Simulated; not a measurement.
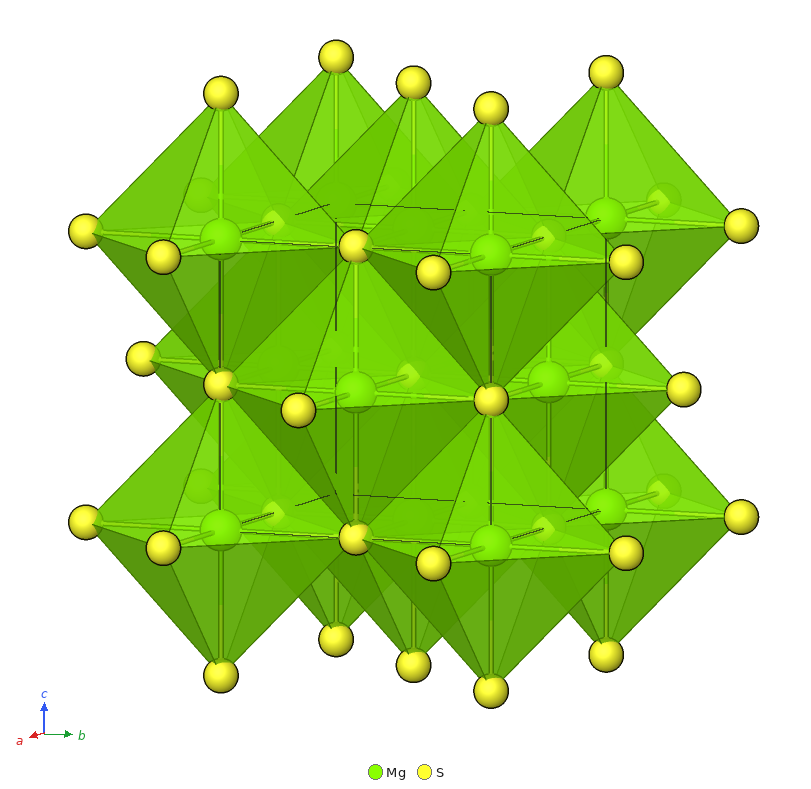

The image is a polyhedral drawing of a crystal, viewed slightly off an axis. Lines trace the edges of the conventional unit cell. Some atoms of the next cells are drawn as well.

Bonds shown: Mg–S up to 3.20 Å (cut-off distances).

The composition is MgS.

### To which structure type does it belong?

Rock salt (NaCl type).

### Give the coordination environment of S.

Each S has six Mg in an octahedral arrangement.

### What lies around Mg?

Six S in an octahedral arrangement.

### How far does the bonding extend?

The bonds build a three-dimensional framework.

### What are the polyhedra, and do they share corners, edges or faces?

The polyhedra are MgS6 octahedra; they share corners and edges.

The cell started as a structure as deposited in the Crystallography Open Database. Earlier steps of the study may have refined or changed the cell and positions. It was run through an electronic-structure code as a DFT input.

Run time: the run behind this (16 atoms in its input) took 30 s (wall time) on one thread (processor not recorded). The command was `dft run input.yaml --threads 1 --pin off --max-ram 2560MiB --backend cpu --events-out ev --progress --plain --runs-dir out`. The program was a development build.
